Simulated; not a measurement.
# Thermal expansion of InP

InP, cubic, space group F4̄3m (No. 216), a = 5.827 Å. Computed with LDA phonons from the program in the quasi-harmonic approximation.

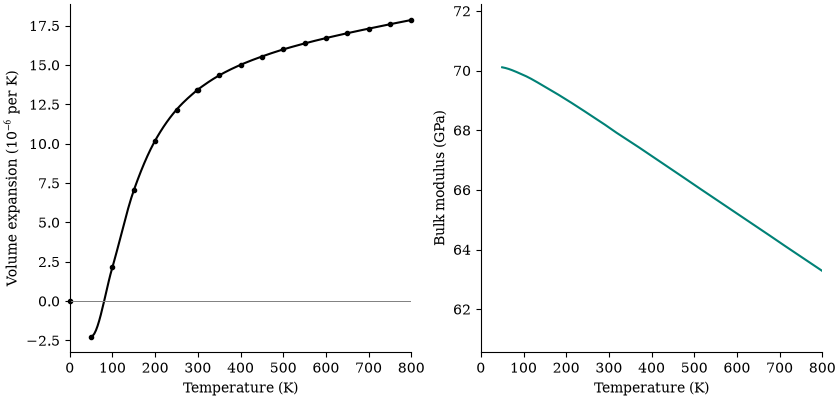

At 300 K the volume grows by 13.4 × 10⁻⁶ per kelvin, which is 4.5 × 10⁻⁶ for a length. Below about 80 K the coefficient is negative: there the crystal contracts as it warms. The bulk modulus falls from 70 GPa near 0 K to 63 GPa at 800 K. The quasi-harmonic approximation behind this lets the phonons depend on the volume and on nothing else, which fails near melting.

The run (DFPT phonons and thermal expansion, LDA, InP, 2 atoms, k-mesh 12×12×12, cutoff 487.2 eV, q-mesh 4×4×4) took 13 min on 8 threads of Arm Neoverse V1, shared host.
